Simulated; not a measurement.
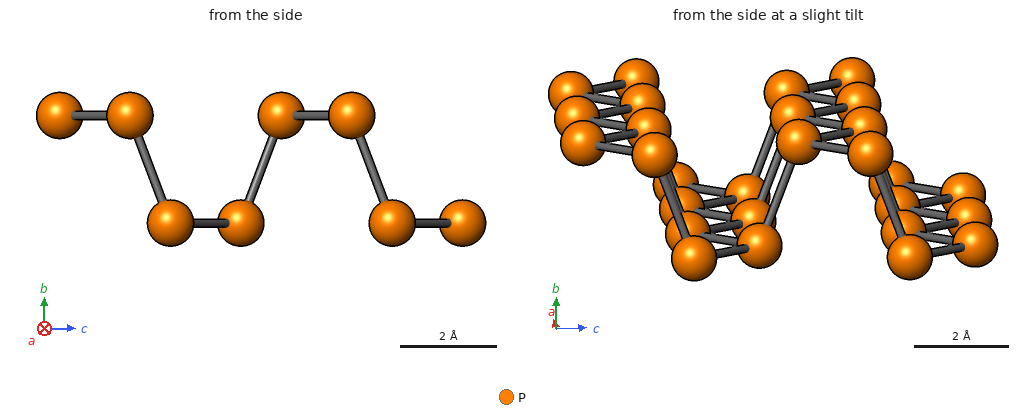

A ball-and-stick picture of a periodic sheet, seen from the side and from the side at a slight tilt. The surface normal points up in side views; the vacuum is left out. 3×2 cells are drawn in the plane, with atoms at the edges repeated.

The cell holds 4 P.

> How thick is it?

About 2.2 Å from the lowest to the highest atom.

> Write the layer sequence, upper face first.

Two planes: P / P.

> Describe the coordination and connectivity.

About every P there are three P in a trigonal pyramidal arrangement at about 2.3 to 2.4 Å. The bonds build P layers parallel to the surface.

The structure was taken from a structure listed in the Materials Project. The cell was then strained or its atoms displaced on purpose. It went into a calculation with the program.

At this level of theory the run's own cell isn't at rest (forces up to 1.0 eV/Å), so its distances can differ from those at equilibrium, the more so the softer the solid.

The r2SCAN single point behind this (4 atoms in its input) needed 14 s (wall time) on 2 threads of Arm Neoverse V2, with a peak memory of 2 GiB. The host was shared, and the program was a development build.
